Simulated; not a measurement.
# MgO (Fm-3m): Ti_Mg, q = +2, part 2 of 2

Aim: the structure, spin and electronic states of Ti_Mg in MgO (Fm-3m) with charge +2. The model is a cell of 54 host atoms with 1 Mg taken out and 1 Ti put in.

Plane-wave PAW DFT, r2SCAN; relaxation and single points of a defect supercell at fixed charge in a uniform background.

So far: Starting point; Geometry, r2SCAN.

## Step 3: Single point on the relaxed structure

Level of this step: plane-wave PAW DFT, r2SCAN; single point of a charged defect supercell on the structure relaxed with r2SCAN; PAW set soft_1.

The relaxed structure is kept and the sampling changed to a 2×2×2 shifted mesh. This run also reports how far each state near the gap is spread.

The sampling is now a 2×2×2 shifted mesh.

Input file qp2.point/input.yaml:

```yaml
crystal:
  checkpoint: "../qp2.relax.run"
  host: checkpoint
total_charge: 2
basis:
  ecutwfc: 500
  xc_grid: 2
hamiltonian:
  xc: r2scan
  pseudopotentials: { kind: paw, paw: { folder: soft_1 } }
kpoints:
  mp_grid: { grid: [2, 2, 2], shift: [0.5, 0.5, 0.5] }
scf:
  occupations: { method: fermi_dirac, width: 0.01 }
  max_iter: 80
output:
  forces: true
  eigenvalues: true
  charged_corrections:
    epsilon: 3.24
    static_epsilon: 10.37
    defect_position: [0.666667, 0.666667, 0.333333]
  eigenstates: { localisation: true }
  populations: true
checkpoint:
  read: "../qp2.relax.run"
  write: "../qp2.point.run"
  compress: false
  write_wavefunctions: false
  write_every: 100000
```

On the command line:

```bash
$ dft run input.yaml --threads 4 --pin off --max-ram 15073MiB --backend cpu --events-out ev --progress --plain --runs-dir out
```

Numbers of over 12 decimals in the logs are rounded to 6 here.

The log of the run:

```text
[...]
crystal.checkpoint: the structure is that of <dir>, a `relax` run, at its step 6: its result, under r2scan at a charge of 2 e; 54 atoms read, 0 with a starting moment; crystal.structure_sha256 for this input is
[...]
Crystal: 54 atoms, lattice volume = 502.776 Å³
Basis set: ecut = 500 eV, 12675 PW (Γ), exchange–correlation on 144×144×144 points (8 copies of the dense FFT grid, shifted against one another)
Bands: 270, of which v1, the nominal top of the filled ones, is band 216 counted from 1 (215 counted from 0)
Symmetry: 1 space group operations
[...]
k-points: 4 of 8 (time reversal used)
[...]
SCF iter   7: F=-68054.342977 eV  HF=-68054.342977 eV  |F-HF|=1.27e-9  |Δ(HF+E_count)|=   1.02e-7  Δρ=2.17e-6  dr2=1.36e-8  dr2_τ=2.05e-9  ethr=2.31e-11  ⟨swp⟩=10.5  Hψ=4713  notcnv=0
SCF 1 converged in 7 iterations: F = -68054.342977 eV  dr2 = 1.36e-8
[...]
SCF converged after 7 iterations
Free energy (F): -68054.342977 eV
[...]
Internal energy: -68054.342977 eV  (E = F + TS)
E sigma→0 (E₀):  -68054.342977 eV
Fermi energy:    9.546886 eV
[...]
--- Forces (eV/Å), atoms counted from 1 ---
  atom   1  Mg    -0.00101744    -0.00022012    -0.01796061
  atom   2  O      0.00812754     0.00876192    -0.00021604
  [... 18 atoms left out ...]
  atom  21  Mg    -0.00253078     0.00049821     0.00045593
  [... 6 atoms left out ...]
  atom  28  O     -0.03664953    -0.03723704    -0.05719944
  [... 3 atoms left out ...]
  atom  32  O     -0.03678679    -0.06294161    -0.03654809
  [... 1 atom left out ...]
  atom  34  O      0.04696681     0.03385571     0.03382852
  [... 4 atoms left out ...]
  atom  39  Mg    -0.00841336    -0.00281414    -0.00718041
  [... 4 atoms left out ...]
  atom  44  O     -0.06306534    -0.03657903    -0.03642076
  [... 1 atom left out ...]
  atom  46  O      0.03464824     0.04683583     0.03499505
  [... 3 atoms left out ...]
  atom  50  O      0.03373322     0.03476070     0.05006737
  atom  51  Ti     0.01360905     0.01421562     0.00572079
  [... 1 atom left out ...]
  atom  53  Mg    -0.00863745    -0.00704349    -0.00162561
  [... 1 atom left out ...]
  max |Σ_I F_I| component: 8.53e-3 eV/Å
--- Charged-cell corrections in eV (Makov–Payne, q = +2.000 e, ε = 3.240 of the electrons, 10.370 with the ions) ---
[...]
E_corr1          = +3.228629  (monopole, q²α_M/2εL)
  F Makov-Payne    = n/a  (the rows are of the electrons' constant alone; dft place-levels tells what screens the charge)
[...]
--- Band table (eV) ---
[...]
[... further k-points left out ...]
--- Löwdin populations: 54 sites ---
  site symbol       q [e]
     0     Mg      8.4296
     1      O      7.4132
  [... 18 atoms left out ...]
    20     Mg      8.4233
  [... 6 atoms left out ...]
    27      O      7.1825
  [... 3 atoms left out ...]
    31      O      7.1817
  [... 1 atom left out ...]
    33      O      7.1842
  [... 4 atoms left out ...]
    38     Mg      8.4235
  [... 4 atoms left out ...]
    43      O      7.1816
  [... 1 atom left out ...]
    45      O      7.1841
  [... 3 atoms left out ...]
    49      O      7.1835
    50     Ti     10.6201
  [... 1 atom left out ...]
    52     Mg      8.4236
  [... 1 atom left out ...]
  spilling = 0.008061 (of n_electrons = 432.000000)
```

Wall time 71 s (4 threads of Intel Xeon Platinum 8259CL at 2.50GHz (Skylake/Cascade Lake), shared host); peak memory 3.5 GiB; 4.2 min of CPU time.

The column dr2 measures how far the density is from self-consistency, as an energy; F and HF (Harris–Foulkes) agree once it is small.

Under r2SCAN at a 2×2×2 shifted mesh the largest force component on this structure is 0.06 eV/Å.

From eigenstates.tsv, first k-point; energies on the run's zero. The participation number counts the atoms that a state is spread over, of 54; bands count from 0.

| spin | band | energy (eV) | occupation | participation | largest share on | share |
| --- | --- | --- | --- | --- | --- | --- |
| both | 210 | 7.430 | 2.00 | 20.5 | O16 | 0.06 |
| both | 211 | 7.472 | 2.00 | 24.6 | O6 | 0.06 |
| both | 212 | 7.566 | 2.00 | 22.6 | O12 | 0.07 |
| both | 213 | 7.566 | 2.00 | 22.6 | O24 | 0.08 |
| both | 214 | 7.842 | 2.00 | 26.0 | O48 | 0.05 |
| both | 215 | 7.842 | 2.00 | 26.0 | O38 | 0.05 |
| both | 216 | 11.258 | 0.00 | 1.7 | Ti51 | 0.77 |
| both | 217 | 11.268 | 0.00 | 1.7 | Ti51 | 0.77 |
| both | 218 | 11.269 | 0.00 | 1.7 | Ti51 | 0.77 |
| both | 219 | 13.818 | 0.00 | 2.2 | Ti51 | 0.67 |
| both | 220 | 13.819 | 0.00 | 2.2 | Ti51 | 0.67 |

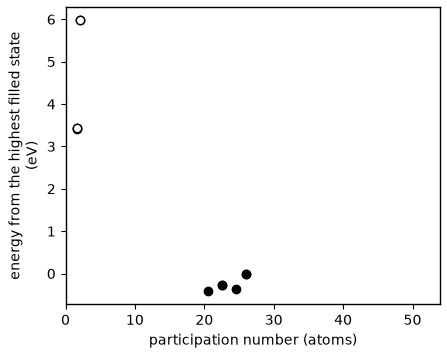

States next to the filling edge at the first k-point: energy against spread. Filled marks are occupied, open marks empty.

Under r2SCAN at the first k-point of a 2×2×2 shifted mesh, the highest filled state is spread over 26 of 54 atoms, and the lowest empty one, 3.42 eV above it, is spread over 2 of 54 atoms.

Löwdin populations of the atoms near the centre, and their excess over far atoms of the same element, which can also hold differences between inequivalent host sites (the log counts sites from 0):

| atom | distance from the centre (Å) | electrons | excess |
| --- | --- | --- | --- |
| Ti51 | 0.00 | 10.620 | - |
| O34 | 1.99 | 7.184 | -0.230 |
| O50 | 1.99 | 7.183 | -0.231 |
| O32 | 1.99 | 7.182 | -0.233 |
| O46 | 1.99 | 7.184 | -0.230 |
| O28 | 1.99 | 7.182 | -0.232 |
| O44 | 1.99 | 7.182 | -0.233 |
| Mg39 | 3.02 | 8.424 | -0.007 |

From the caveats of place-levels on the r2SCAN run of this state at a 2×2×2 shifted mesh, each cut to its opening words:

- charge +2: it parts from the run at its places by a charge that spreads by about 1.4 Å along one vector (1.3 Å or more is wide), by its potential at epsilon 3.24, taken [...]
- charge +2: its alignment with the host at atomic sites is doubtful: the cell is too small to show whether the defect's potential has decayed: take a larger one

## Step 4: Outcome

| Item | Value |
| --- | --- |
| charge | +2 |
| total moment | none, the run has no spin polarisation |
| energy gained in the first finished relaxation of this state as set up | 2.19 eV, from the randomly displaced start |
| largest displacement from the ideal sites | 0.12 Å |
| neighbours of Ti51 | O 1.99, O 1.99, O 1.99, O 1.99, O 1.99, O 1.99 Å |
| move of Ti51 off its site | 0.00 Å |
| highest filled state at the first k-point | spread over 26 of 54 atoms |
| lowest empty state at the first k-point | 3.42 eV above it, spread over 2 of 54 atoms |

At charge +2 the cell relaxes by 2.19 eV from its start (a figure that depends in part on that start) in its first finished relaxation; after the last one (r2SCAN) atoms stand up to 0.12 Å from the ideal sites; at the first k-point the highest filled state is spread over 26 of 54 atoms and the lowest empty one lies 3.42 eV above it. place-levels (r2SCAN) holds charge +2 at 0 μB, and puts (+2/+1) at 2.52 eV above the valence top, with a gap of 5.68 eV. The energy fell by 2.193 eV from the randomly displaced start; against the sites as typed, O44 ends farthest off, by 0.12 Å, once the mean shift is taken out. Against a neutral run at the same places, place-levels reads the difference in charge as wide (1.36 Å where it is widest against the cell, wide from 1.26 Å); the carrier so read can be that of either run. Keep in mind: the images are only 8.9 Å apart; r2SCAN makes the gap too small and tends to spread out bound carriers.

[Logs are printed without paths, hosts, clocks, repeated set-up lines and the standing remarks that a program may print on its own settings, such as how far it seeks lower states.]

[Hosts, paths, dates, database ids (printed as entryN), source tags and the programs' standing remarks are cut or masked in the printed files.]

[A defect's name tells the site on which it was built; relaxed atoms can leave that site.]

[For some hosts the program warned that the k-mesh of the response run may be too coarse for force constants and the static dielectric constant; such warnings are not shown here.]
